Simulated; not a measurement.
**Run report: Eu4Co4Ge11, single-point calculation (part 1 of 2)**

- system: Eu4Co4Ge11 (defect cell, 19 atoms in the cell)
- method: DFT, LDA, plane waves, PAW, spin-polarised

The structure derives from a Materials Project entry. Figures and captions count atoms from 1; the log counts them from 0 in places.

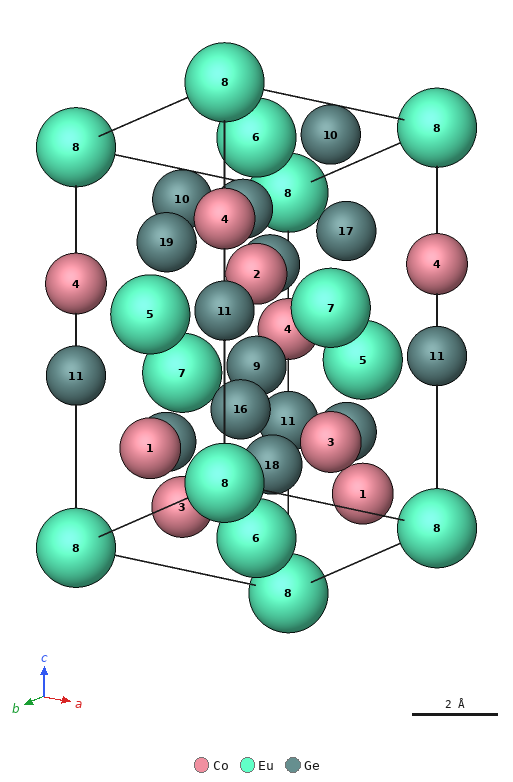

Figure 1. The input geometry (spheres-only view of the cell of the calculation, seen at an oblique angle; atoms are numbered from 1 in the order of the input). An atom can appear more than once, as a periodic image.

**Input file**
```yaml
crystal:
  lattice:
    - [4.318873004, -4.318873004, 0.0]
    - [4.318873004, 4.318873004, 0.0]
    - [0.0, 0.0, 9.9102731473]
  atoms:
    - { symbol: Co, position: [0.0003360882, 0.4999964383, 0.1652641122] }
    - { symbol: Co, position: [0.500102736, 0.4999986626, 0.6574115785] }
    - { symbol: Co, position: [0.5002139836, -2.2672e-06, 0.1564452405] }
    - { symbol: Co, position: [0.000126353, -1.0875e-06, 0.6574121757] }
    - { symbol: Eu, position: [0.0002891539, 0.4999969379, 0.499452772], spin: 7.31 }
    - { symbol: Eu, position: [0.499827034, 0.4999987752, 0.9977250146], spin: 7.31 }
    - { symbol: Eu, position: [0.5001005741, -1.0645e-06, 0.4914092021], spin: 7.31 }
    - { symbol: Eu, position: [0.0001153974, 1.8334e-06, 0.9977230919], spin: 7.31 }
    - { symbol: Ge, position: [0.5003163642, 0.4999993993, 0.4275943071] }
    - { symbol: Ge, position: [0.5002085769, -2.2104e-06, 0.9240188375] }
    - { symbol: Ge, position: [5.66701e-05, -3.3527e-06, 0.4275945538] }
    - { symbol: Ge, position: [0.7497151087, 0.2497225394, 0.250069274] }
    - { symbol: Ge, position: [0.2568684776, 0.2432334186, 0.750275946] }
    - { symbol: Ge, position: [0.2504580401, 0.7504697038, 0.2500396422] }
    - { symbol: Ge, position: [0.743358415, 0.7567424767, 0.7502320666] }
    - { symbol: Ge, position: [0.2504599784, 0.2495285565, 0.2500392326] }
    - { symbol: Ge, position: [0.7433581932, 0.2432551313, 0.7502325281] }
    - { symbol: Ge, position: [0.749717282, 0.7502754863, 0.2500694998] }
    - { symbol: Ge, position: [0.2568682408, 0.7567641738, 0.7502754878] }
basis:
  ecutwfc: 420
  xc_grid: 2
kpoints:
  mp_grid: { grid: [4, 4, 2], shift: [0.5, 0.5, 0.5] }
hamiltonian:
  xc: lda
scf:
  occupations: { method: gaussian, width: 0.05 }
  lower_state_search: "off"
output:
  forces: true
  eigenvalues: true
magnetization:
  spin_polarized: true
```

Run as:
```bash
dft run input.yaml --threads 8 --pin off --max-ram 14336MiB --backend cpu --events-out ev --progress --plain --runs-dir out
```

**Output**
```
Warning: the atoms were moved onto the symmetric positions of the space group found under crystal.symmetry.tolerance 1.0e-5 (fractional; no operation is sought that the atoms, as they stand in a round, miss by more than twice it, and no atom is moved by as much as it), and the run uses the moved positions. Before a round's move an operation carried an atom to 3.94e-5 Å from where it should land, the largest such distance. Atom 0 (counting from 0) moved farthest, by 2.18e-5 Å; the longest move in fractions of the cell, of whichever atom, is 0.35 of the tolerance, in 1 round. To run the atoms as typed, lower crystal.symmetry.tolerance until the operations that they miss are no longer found, or set crystal.symmetry.detect: false (a key that needs symmetry detection or time reversal refuses this as the deck is read). The positions used, in the order of the run's atom list: position: [0.0003360882, 0.5, 0.1652641122]; position: [0.500102736, 0.49999999999999994, 0.6574115785]; position: [0.5002139836, -7.378165190353309e-17, 0.1564452405]; position: [0.000126353, 1.7028750371600454e-17, 0.6574121757]; position: [0.0002891539, 0.49999999999999994, 0.499452772]; position: [0.499827034, 0.49999999999999994, 0.9977250146]; position: [0.5001005741, 1.3793931546036281e-18, 0.4914092021]; position: [0.0001153974, -7.479046814371296e-17, 0.9977230919]; position: [0.5003163642, 0.49999999999999994, 0.4275943071]; position: [0.5002085769, 5.243133943504119e-19, 0.9240188375]; position: [5.66701e-5, -7.615165008995062e-17, 0.4275945538]; position: [0.74971619535, 0.24972352655, 0.2500693869]; position: [0.25686835919999995, 0.24323462239999993, 0.7502757169000001]; position: [0.25045900925, 0.7504705736499999, 0.2500394374]; position: [0.7433583041, 0.7567436727, 0.75023229735]; position: [0.25045900925, 0.24952942634999997, 0.2500394374]; position: [0.7433583041, 0.24325632729999994, 0.75023229735]; position: [0.74971619535, 0.7502764734499999, 0.2500693869]; position: [0.25686835919999995, 0.7567653776, 0.7502757169000001];
Engine: dft, x86_64-unknown-linux-gnu
Pseudopotentials: kind: paw
Pseudopotential: Co, paw, valence charge 17, recommended cutoff 420 eV (normal), Co.paw
Pseudopotential: Eu, paw, valence charge 17, recommended cutoff 420 eV (normal), Eu.paw
Pseudopotential: Ge, paw, valence charge 14, recommended cutoff 420 eV (normal), Ge.paw
Functional definition: SPW92
  exchange = slater_x
  correlation = pw_c
Crystal: 19 atoms, lattice volume = 369.706 Å³
Basis set: ecut = 420 eV, 7245 PW (Γ), exchange–correlation on 90×90×144 points (8 copies of the dense FFT grid, shifted against one another)
Bands: 192, of which v1, the nominal top of the filled ones, is band 145 counted from 1 (144 counted from 0)
Symmetry: 2 space group operations
Space group: Pm (ITA 6), of the structure as read, at distance tolerance 7.2e-5 Å
Magnetic group: BNS 6.18 (UNI 25), of the structure as read, at distance tolerance 7.2e-5 Å
k-points: 8 of 32 (time reversal used)
Non-local potential: Co, projectors of the file, l = 0: 3, l = 1: 2, l = 2: 3, l = 3: 1
Non-local potential: Eu, projectors of the file, l = 0: 3, l = 1: 2, l = 2: 2, l = 3: 3
Non-local potential: Ge, projectors of the file, l = 0: 2, l = 1: 2, l = 2: 3, l = 3: 1
PAW form: soft (Blöchl's): semilocal exchange-correlation on the pseudo side does not see the compensation charge
PAW frozen core: Co, regenerated for the run's functional, and the local potential with it (the file was generated under x = pbe(κ = 0.804, μ = 0.2195149727645171), c = pbe(β = 0.06672455060314922))
PAW frozen core: Eu, regenerated for the run's functional, and the local potential with it (the file was generated under x = pbe(κ = 0.804, μ = 0.2195149727645171), c = pbe(β = 0.06672455060314922))
PAW frozen core: Ge, regenerated for the run's functional, and the local potential with it (the file was generated under x = pbe(κ = 0.804, μ = 0.2195149727645171), c = pbe(β = 0.06672455060314922))
PAW one-centre angular grid: Co, 590 points (default); XC on 64 Gauss nodes
PAW one-centre angular grid: Eu, 590 points (default); XC on 64 Gauss nodes
PAW one-centre angular grid: Ge, 590 points (default); XC on 64 Gauss nodes
Initial density: superposition of atomic densities (chi_scale 0.1, normalization cell)
Starting moments: Σ|m| = 29.24 μB on 4 of 19 sites
Initial wavefunctions: pseudopotential atomic-orbital guess
Functional: x = slater, c = lda
SCF iter   1: F=—  HF=-100898.398850 eV  |F-HF|=—  |Δ(HF+E_count)|=         —  Δρ=2.11e-1 (↑2.11e-1 ↓1.71e-1)  dr2=9.78e1  dr2_m=1.05e2  M=28.995 μB ∫|m|=29.263 μB  β_m=1.00  ethr=3.10e-3  ⟨swp⟩=6.0  Hψ=10863  notcnv=0  defer=4
preconditioner: auto → Kerker (q_TF=auto, 2.620 Å⁻¹)  [metal: Δε(μ)=0.050 eV  Ē_g=16.620 eV  σ=0.050 eV  W_gap=0.49  n_scr=108 (ndim 8)  ℏωp=30.5 eV  f_vac=0.005  D(μ)=11.97/eV (n_scr^D=106)]
spin=Collinear: Kerker preconditioning applied to the charge; magnetization (m = ρ↑ − ρ↓) channel mixes plain (no charge-response kernel on spin).
SCF iter   2: F=—  HF=-100869.146348 eV  |F-HF|=—  |Δ(HF+E_count)|=    2.93e1  Δρ=7.65e-2 (↑7.65e-2 ↓6.91e-2)  dr2=4.22e1  dr2_m=1.32e0  M=27.925 μB ∫|m|=28.695 μB  β_m=1.00  ethr=3.10e-3  ⟨swp⟩=3.1  Hψ=7394  notcnv=0  defer=440
SCF iter   3: F=—  HF=-100879.778820 eV  |F-HF|=—  |Δ(HF+E_count)|=    1.06e1  Δρ=4.63e-2 (↑4.63e-2 ↓2.71e-2)  dr2=2.83e1  dr2_m=1.25e0  M=26.000 μB ∫|m|=26.505 μB  β_m=0.30  ethr=3.10e-3  ⟨swp⟩=3.4  Hψ=6438  notcnv=0  defer=446
SCF iter   4: F=—  HF=-100889.462025 eV  |F-HF|=—  |Δ(HF+E_count)|=    9.68e0  Δρ=3.20e-2 (↑3.20e-2 ↓1.23e-2)  dr2=7.87e0  dr2_m=6.45e-1  M=27.812 μB ∫|m|=28.331 μB  β_m=1.00  ethr=3.10e-3  ⟨swp⟩=3.0  Hψ=5184  notcnv=0  defer=444
SCF iter   5: F=—  HF=-100893.485327 eV  |F-HF|=—  |Δ(HF+E_count)|=    4.02e0  Δρ=3.96e-2 (↑3.96e-2 ↓3.32e-2)  dr2=1.80e1  dr2_m=1.76e-1  M=26.945 μB ∫|m|=27.776 μB  β_m=0.30  ethr=2.71e-3  ⟨swp⟩=4.1  Hψ=7639  notcnv=0  defer=460
SCF iter   6: F=—  HF=-100894.780221 eV  |F-HF|=—  |Δ(HF+E_count)|=    1.29e0  Δρ=2.35e-2 (↑2.35e-2 ↓2.12e-2)  dr2=6.85e0  dr2_m=6.75e-2  M=27.584 μB ∫|m|=28.149 μB  β_m=1.00  ethr=2.71e-3  ⟨swp⟩=4.4  Hψ=4174  notcnv=0  defer=458
SCF iter   7: F=—  HF=-100895.601565 eV  |F-HF|=—  |Δ(HF+E_count)|=   8.21e-1  Δρ=1.23e-2 (↑1.23e-2 ↓3.95e-3)  dr2=8.98e-1  dr2_m=9.72e-2  M=27.644 μB ∫|m|=28.136 μB  β_m=1.00  ethr=2.36e-3  ⟨swp⟩=2.6  Hψ=3662  notcnv=0  defer=458
SCF iter   8: F=—  HF=-100896.034401 eV  |F-HF|=—  |Δ(HF+E_count)|=   4.33e-1  Δρ=3.60e-2 (↑3.60e-2 ↓6.31e-3)  dr2=6.08e0  dr2_m=1.07e0  M=26.412 μB ∫|m|=27.186 μB  β_m=0.30  ethr=3.10e-4  ⟨swp⟩=5.4  Hψ=6584  notcnv=0  defer=454
SCF iter   9: F=—  HF=-100896.098910 eV  |F-HF|=—  |Δ(HF+E_count)|=   6.45e-2  Δρ=3.80e-2 (↑3.80e-2 ↓4.70e-3)  dr2=6.30e0  dr2_m=1.24e0  M=26.153 μB ∫|m|=26.966 μB  β_m=0.30  ethr=3.10e-4  ⟨swp⟩=4.5  Hψ=6832  notcnv=0  defer=442
SCF iter  10: F=—  HF=-100896.125244 eV  |F-HF|=—  |Δ(HF+E_count)|=   2.63e-2  Δρ=4.18e-2 (↑4.18e-2 ↓7.05e-3)  dr2=8.09e0  dr2_m=1.50e0  M=26.245 μB ∫|m|=27.073 μB  β_m=0.30  ethr=3.10e-4  ⟨swp⟩=4.2  Hψ=5443  notcnv=0  defer=448
SCF iter  11: F=—  HF=-100896.089201 eV  |F-HF|=—  |Δ(HF+E_count)|=   3.60e-2  Δρ=1.78e-2 (↑1.78e-2 ↓8.05e-3)  dr2=9.24e-1  dr2_m=4.62e-1  M=27.239 μB ∫|m|=27.978 μB  β_m=0.30  ethr=3.10e-4  ⟨swp⟩=4.4  Hψ=5818  notcnv=0  defer=446
SCF iter  12: F=—  HF=-100896.116968 eV  |F-HF|=—  |Δ(HF+E_count)|=   2.78e-2  Δρ=1.19e-2 (↑1.19e-2 ↓5.15e-3)  dr2=4.07e-1  dr2_m=2.14e-1  M=27.300 μB ∫|m|=28.011 μB  β_m=1.00  ethr=3.10e-4  ⟨swp⟩=4.5  Hψ=5730  notcnv=0  defer=470
SCF iter  13: F=—  HF=-100896.073056 eV  |F-HF|=—  |Δ(HF+E_count)|=   4.39e-2  Δρ=3.04e-3 (↑3.04e-3 ↓2.59e-3)  dr2=8.32e-2  dr2_m=3.97e-3  M=27.098 μB ∫|m|=27.860 μB  β_m=0.30  ethr=1.40e-4  ⟨swp⟩=4.8  Hψ=4756  notcnv=0  defer=466
SCF iter  14: F=—  HF=-100896.091648 eV  |F-HF|=—  |Δ(HF+E_count)|=   1.86e-2  Δρ=2.42e-3 (↑2.42e-3 ↓1.76e-3)  dr2=4.91e-2  dr2_m=3.58e-3  M=27.075 μB ∫|m|=27.852 μB  β_m=0.30  ethr=2.87e-5  ⟨swp⟩=2.2  Hψ=2924  notcnv=0  defer=464
Mixer restart at iter 14: flushing history
spin-set hold released at iteration 14 (site moments contracting): the magnetisation degrees of freedom join the quasi-Newton model from the next iteration; the mixer history was flushed
SCF iter  15: F=—  HF=-100896.106263 eV  |F-HF|=—  |Δ(HF+E_count)|=   1.46e-2  Δρ=6.15e-3 (↑6.15e-3 ↓1.65e-3)  dr2=1.98e-1  dr2_m=3.28e-2  M=27.114 μB ∫|m|=27.886 μB  β_m=0.20  ethr=1.69e-5  ⟨swp⟩=4.6  Hψ=4579  notcnv=0  defer=462  recentre
SCF iter  16: F=—  HF=-100896.102100 eV  |F-HF|=—  |Δ(HF+E_count)|=   4.16e-3  Δρ=4.27e-3 (↑4.27e-3 ↓1.37e-3)  dr2=1.06e-1  dr2_m=1.41e-2  M=27.052 μB ∫|m|=27.840 μB  β_m=0.07  ethr=1.69e-5  ⟨swp⟩=4.1  Hψ=4602  notcnv=0  defer=462
SCF iter  17: F=—  HF=-100896.102884 eV  |F-HF|=—  |Δ(HF+E_count)|=   7.85e-4  Δρ=1.17e-3 (↑1.17e-3 ↓8.24e-4)  dr2=1.31e-2  dr2_m=1.14e-3  M=27.099 μB ∫|m|=27.883 μB  β_m=0.08  ethr=1.69e-5  ⟨swp⟩=4.2  Hψ=3298  notcnv=0  defer=462
SCF iter  18: F=—  HF=-100896.107334 eV  |F-HF|=—  |Δ(HF+E_count)|=   4.45e-3  Δρ=6.10e-4 (↑6.09e-4 ↓6.10e-4)  dr2=6.26e-3  dr2_m=5.10e-4  M=27.073 μB ∫|m|=27.870 μB  β_m=0.11  ethr=4.50e-6  ⟨swp⟩=2.5  Hψ=3104  notcnv=0  defer=460
SCF iter  19: F=—  HF=-100896.108250 eV  |F-HF|=—  |Δ(HF+E_count)|=   9.16e-4  Δρ=4.72e-4 (↑4.72e-4 ↓3.87e-4)  dr2=2.64e-3  dr2_m=4.13e-4  M=27.068 μB ∫|m|=27.876 μB  β_m=0.56  ethr=2.16e-6  ⟨swp⟩=2.6  Hψ=3748  notcnv=0  defer=460
SCF iter  20: F=—  HF=-100896.108607 eV  |F-HF|=—  |Δ(HF+E_count)|=   3.57e-4  Δρ=1.51e-3 (↑1.51e-3 ↓5.09e-4)  dr2=1.48e-2  dr2_m=1.93e-3  M=27.102 μB ∫|m|=27.910 μB  β_m=0.42  ethr=9.10e-7  ⟨swp⟩=2.9  Hψ=3538  notcnv=0  defer=460  recentre
SCF iter  21: F=—  HF=-100896.108460 eV  |F-HF|=—  |Δ(HF+E_count)|=   1.46e-4  Δρ=1.45e-3 (↑1.45e-3 ↓4.25e-4)  dr2=1.12e-2  dr2_m=1.73e-3  M=27.092 μB ∫|m|=27.916 μB  β_m=0.48  ethr=9.10e-7  ⟨swp⟩=3.5  Hψ=3340  notcnv=0  defer=460
SCF iter  22: F=—  HF=-100896.108740 eV  |F-HF|=—  |Δ(HF+E_count)|=   2.80e-4  Δρ=1.55e-3 (↑1.55e-3 ↓8.17e-4)  dr2=1.77e-2  dr2_m=1.02e-3  M=27.068 μB ∫|m|=27.912 μB  β_m=0.32  ethr=9.10e-7  ⟨swp⟩=3.4  Hψ=4518  notcnv=0  defer=458
SCF iter  23: F=—  HF=-100896.108055 eV  |F-HF|=—  |Δ(HF+E_count)|=   6.85e-4  Δρ=4.60e-4 (↑4.60e-4 ↓2.25e-4)  dr2=1.66e-3  dr2_m=1.00e-4  M=27.063 μB ∫|m|=27.909 μB  β_m=0.36  ethr=9.10e-7  ⟨swp⟩=3.2  Hψ=3616  notcnv=0  defer=456
SCF iter  24: F=—  HF=-100896.108316 eV  |F-HF|=—  |Δ(HF+E_count)|=   2.61e-4  Δρ=1.32e-3 (↑1.32e-3 ↓3.86e-4)  dr2=8.72e-3  dr2_m=1.36e-3  M=27.056 μB ∫|m|=27.904 μB  β_m=0.23  ethr=5.73e-7  ⟨swp⟩=3.1  Hψ=3709  notcnv=0  defer=456  recentre
SCF iter  25: F=—  HF=-100896.108002 eV  |F-HF|=—  |Δ(HF+E_count)|=   3.14e-4  Δρ=2.04e-4 (↑2.04e-4 ↓7.42e-5)  dr2=2.10e-4  dr2_m=3.43e-5  M=27.056 μB ∫|m|=27.911 μB  β_m=0.27  ethr=5.73e-7  ⟨swp⟩=2.9  Hψ=3434  notcnv=0  defer=456
SCF iter  26: F=—  HF=-100896.108005 eV  |F-HF|=—  |Δ(HF+E_count)|=   2.76e-6  Δρ=2.08e-4 (↑2.08e-4 ↓1.73e-4)  dr2=4.21e-4  dr2_m=2.29e-5  M=27.051 μB ∫|m|=27.907 μB  β_m=0.22  ethr=7.25e-8  ⟨swp⟩=2.0  Hψ=3676  notcnv=0  defer=456
SCF iter  27: F=—  HF=-100896.107987 eV  |F-HF|=—  |Δ(HF+E_count)|=   1.81e-5  Δρ=1.52e-4 (↑1.52e-4 ↓5.10e-5)  dr2=9.44e-5  dr2_m=2.51e-5  M=27.054 μB ∫|m|=27.913 μB  β_m=0.20  ethr=7.25e-8  ⟨swp⟩=1.6  Hψ=3010  notcnv=0  defer=456
SCF iter  28: F=—  HF=-100896.107998 eV  |F-HF|=—  |Δ(HF+E_count)|=   1.13e-5  Δρ=7.91e-5 (↑7.91e-5 ↓6.53e-5)  dr2=6.00e-5  dr2_m=6.40e-6  M=27.049 μB ∫|m|=27.909 μB  β_m=0.20  ethr=3.26e-8  ⟨swp⟩=2.1  Hψ=3078  notcnv=0  defer=456
SCF iter  29: F=—  HF=-100896.108001 eV  |F-HF|=—  |Δ(HF+E_count)|=   2.90e-6  Δρ=7.77e-5 (↑7.77e-5 ↓6.61e-5)  dr2=6.82e-5  dr2_m=4.89e-6  M=27.047 μB ∫|m|=27.908 μB  β_m=0.22  ethr=2.07e-8  ⟨swp⟩=1.2  Hψ=2622  notcnv=0  defer=456
SCF iter  30: F=—  HF=-100896.108001 eV  |F-HF|=—  |Δ(HF+E_count)|=   3.25e-8  Δρ=6.07e-5 (↑6.07e-5 ↓4.86e-5)  dr2=3.29e-5  dr2_m=4.26e-6  M=27.050 μB ∫|m|=27.910 μB  β_m=0.23  ethr=2.07e-8  ⟨swp⟩=1.1  Hψ=2617  notcnv=0  defer=456
SCF iter  31: F=—  HF=-100896.108003 eV  |F-HF|=—  |Δ(HF+E_count)|=   1.64e-6  Δρ=6.44e-5 (↑6.44e-5 ↓3.92e-5)  dr2=3.01e-5  dr2_m=4.32e-6  M=27.048 μB ∫|m|=27.909 μB  β_m=0.20  ethr=1.13e-8  ⟨swp⟩=2.0  Hψ=3828  notcnv=0  defer=456
SCF iter  32: F=—  HF=-100896.108000 eV  |F-HF|=—  |Δ(HF+E_count)|=   2.26e-6  Δρ=3.85e-5 (↑3.85e-5 ↓1.75e-5)  dr2=5.10e-6  dr2_m=1.65e-6  M=27.049 μB ∫|m|=27.910 μB  β_m=0.21  ethr=1.04e-8  ⟨swp⟩=1.0  Hψ=2616  notcnv=0  defer=456
SCF iter  33: F=—  HF=-100896.108001 eV  |F-HF|=—  |Δ(HF+E_count)|=   3.50e-7  Δρ=2.78e-5 (↑2.78e-5 ↓1.49e-5)  dr2=2.66e-6  dr2_m=1.09e-6  M=27.048 μB ∫|m|=27.910 μB  β_m=0.24  ethr=1.76e-9  ⟨swp⟩=1.8  Hψ=2860  notcnv=0  defer=456
SCF iter  34: F=—  HF=-100896.108001 eV  |F-HF|=—  |Δ(HF+E_count)|=  4.37e-11  Δρ=2.45e-5 (↑2.13e-5 ↓2.45e-5)  dr2=4.37e-6  dr2_m=7.86e-7  M=27.049 μB ∫|m|=27.910 μB  β_m=0.25  ethr=9.16e-10  ⟨swp⟩=2.0  Hψ=3656  notcnv=0  defer=456
SCF iter  35: F=—  HF=-100896.108001 eV  |F-HF|=—  |Δ(HF+E_count)|=   4.31e-7  Δρ=4.10e-5 (↑4.10e-5 ↓5.39e-6)  dr2=7.73e-6  dr2_m=1.23e-6  M=27.049 μB ∫|m|=27.911 μB  β_m=0.22  ethr=9.16e-10  ⟨swp⟩=2.0  Hψ=4914  notcnv=0  defer=456
SCF iter  36: F=—  HF=-100896.108001 eV  |F-HF|=—  |Δ(HF+E_count)|=   3.21e-7  Δρ=4.83e-5 (↑4.83e-5 ↓1.51e-5)  dr2=1.10e-5  dr2_m=2.30e-6  M=27.048 μB ∫|m|=27.910 μB  β_m=0.16  ethr=9.16e-10  ⟨swp⟩=2.0  Hψ=3406  notcnv=0  defer=456
SCF iter  37: F=—  HF=-100896.108001 eV  |F-HF|=—  |Δ(HF+E_count)|=   1.12e-8  Δρ=1.42e-5 (↑1.42e-5 ↓6.34e-6)  dr2=1.38e-6  dr2_m=2.15e-7  M=27.048 μB ∫|m|=27.911 μB  β_m=0.23  ethr=9.16e-10  ⟨swp⟩=2.0  Hψ=3302  notcnv=0  defer=456
SCF iter  38: F=—  HF=-100896.108001 eV  |F-HF|=—  |Δ(HF+E_count)|=   1.57e-7  Δρ=1.95e-5 (↑1.95e-5 ↓6.06e-6)  dr2=2.16e-6  dr2_m=3.32e-7  M=27.048 μB ∫|m|=27.912 μB  β_m=0.20  ethr=4.77e-10  ⟨swp⟩=1.5  Hψ=2869  notcnv=0  defer=456
SCF iter  39: F=—  HF=-100896.108001 eV  |F-HF|=—  |Δ(HF+E_count)|=   2.01e-7  Δρ=1.02e-5 (↑1.02e-5 ↓8.14e-6)  dr2=6.77e-7  dr2_m=6.03e-8  M=27.047 μB ∫|m|=27.911 μB  β_m=0.21  ethr=4.77e-10  ⟨swp⟩=2.0  Hψ=3243  notcnv=0  defer=456
SCF iter  40: F=—  HF=-100896.108001 eV  |F-HF|=—  |Δ(HF+E_count)|=   4.34e-8  Δρ=7.70e-6 (↑7.70e-6 ↓4.85e-6)  dr2=2.78e-7  dr2_m=5.07e-8  M=27.047 μB ∫|m|=27.911 μB  β_m=0.34  ethr=2.33e-10  ⟨swp⟩=1.3  Hψ=2627  notcnv=0  defer=456
SCF iter  41: F=—  HF=-100896.108001 eV  |F-HF|=—  |Δ(HF+E_count)|=   2.97e-8  Δρ=1.01e-5 (↑1.01e-5 ↓6.66e-6)  dr2=8.86e-7  dr2_m=6.21e-8  M=27.047 μB ∫|m|=27.911 μB  β_m=0.26  ethr=9.58e-11  ⟨swp⟩=2.0  Hψ=3563  notcnv=0  defer=456  recentre
SCF iter  42: F=—  HF=-100896.108001 eV  |F-HF|=—  |Δ(HF+E_count)|=   4.57e-9  Δρ=6.81e-6 (↑6.81e-6 ↓4.16e-6)  dr2=2.57e-7  dr2_m=3.65e-8  M=27.047 μB ∫|m|=27.911 μB  β_m=0.25  ethr=9.58e-11  ⟨swp⟩=2.0  Hψ=3345  notcnv=0  defer=456
SCF iter  43: F=—  HF=-100896.108001 eV  |F-HF|=—  |Δ(HF+E_count)|=   1.92e-9  Δρ=4.32e-6 (↑4.32e-6 ↓2.67e-6)  dr2=1.29e-7  dr2_m=1.04e-8  M=27.047 μB ∫|m|=27.911 μB  β_m=0.21  ethr=8.87e-11  ⟨swp⟩=1.5  Hψ=2722  notcnv=0  defer=456
SCF iter  44: F=-100896.108001 eV  HF=-100896.108001 eV  |F-HF|=5.48e-8  |Δ(HF+E_count)|=   1.14e-9  Δρ=2.81e-6 (↑2.81e-6 ↓2.07e-6)  dr2=6.49e-8  dr2_m=6.41e-9  M=27.047 μB ∫|m|=27.911 μB  ethr=3.45e-11  ⟨swp⟩=11.3  Hψ=13271  notcnv=0
SCF 1 converged in 44 iterations: F = -100896.108001 eV  dr2 = 6.49e-8
  greatest PAW one-centre occupation: 1.002 electrons in one spin orbital (limit 2), on the Co atom at site 0 (counted from 0), in its partial waves of l = 1
```

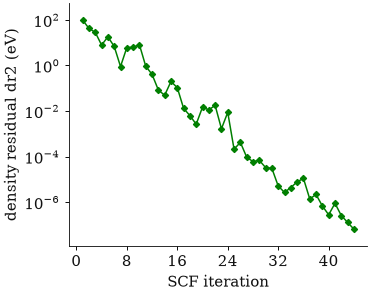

Figure 2. Convergence of the self-consistent field: density residual dr2 against the SCF iteration. The residual falls unevenly and jumps up by a factor of two or more 7 times on the way down.

The run behind this (19 atoms in its input) needed 40 s of wall time on 8 threads of Intel Xeon 6975P-C (Granite Rapids), with a peak memory of 2.9 GiB. The host was shared, and the program was a development build.
